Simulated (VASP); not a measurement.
# Electron bands of LaTe₃

LaTe₃, orthorhombic, space group Cmcm (No. 63); a = 4.428 Å, b = 27.172 Å and c = 4.431 Å. These bands were calculated in VASP with the PBEsol functional (7 × 7 × 7 k-points). Dots are the computed points. Zero is the Fermi level.

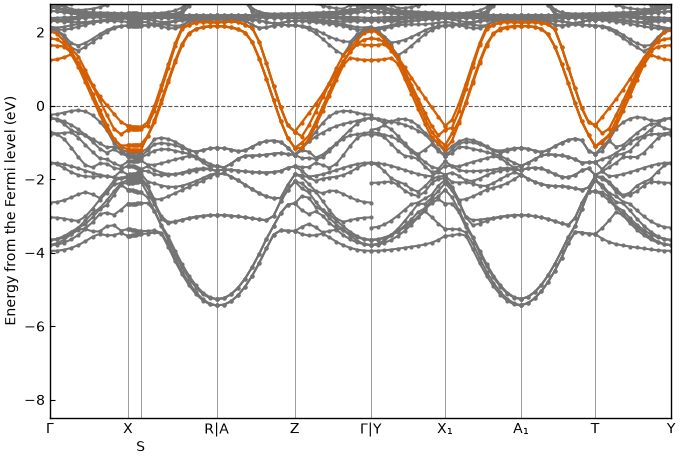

Four bands cross the Fermi level on these lines, so there is no gap. The lowest of them runs from −1.22 eV at S to 2.17 eV at R. Another, higher up, runs from −1.15 eV at Z to 2.17 eV at R. Spin–orbit coupling is left out; with Te in the crystal it would split and shift some of these bands, gaps included.

Run time: 2.4 min on 8 MPI ranks of Intel Xeon 6975P-C (Granite Rapids), shared host (VASP, SCF and bands, PBEsol, LaTe3, 8 atoms, k-mesh 7×7×7, cutoff 400 eV).
